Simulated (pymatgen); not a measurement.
# Diffraction lines of Gd₂Zr₂O₇

Gd₂Zr₂O₇ is cubic, space group Fd3̄m (No. 227). The neutron powder pattern was calculated from the crystal structure from 0° to 80° for neutrons of 2.52 Å (kinematic theory, the nuclei alone scatter, B factors of 0.2 to 0.4 Å²). Lines under 0.5 % of the strongest are left out.

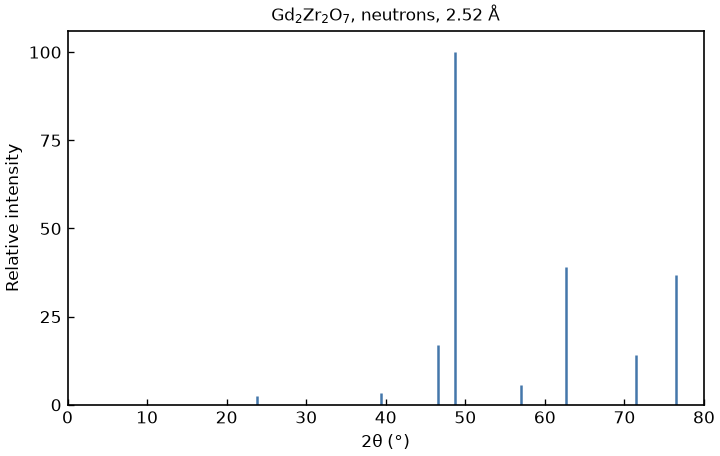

**Which spacing of lattice planes gives the strongest line?** d = λ / (2 sin θ) = 2.5200 / (2 × sin 24.385°) = 3.052 Å; the planes are (222).

**The line at 62.59° is (331). How long is the edge of the cubic cell?** a = d√19 = 2.426 × 4.359 = 10.57 Å.

**Where would the line at 62.59° stand with neutrons of 1.54 Å?** The spacing stays at 2.426 Å, so sin θ = 1.54 / (2 × 2.426) = 0.3174 and 2θ = 37.0°.

Run time: 1.6 s on 1 thread of Arm Neoverse V2, shared host (pymatgen, neutron powder pattern, Gd2Zr2O7).
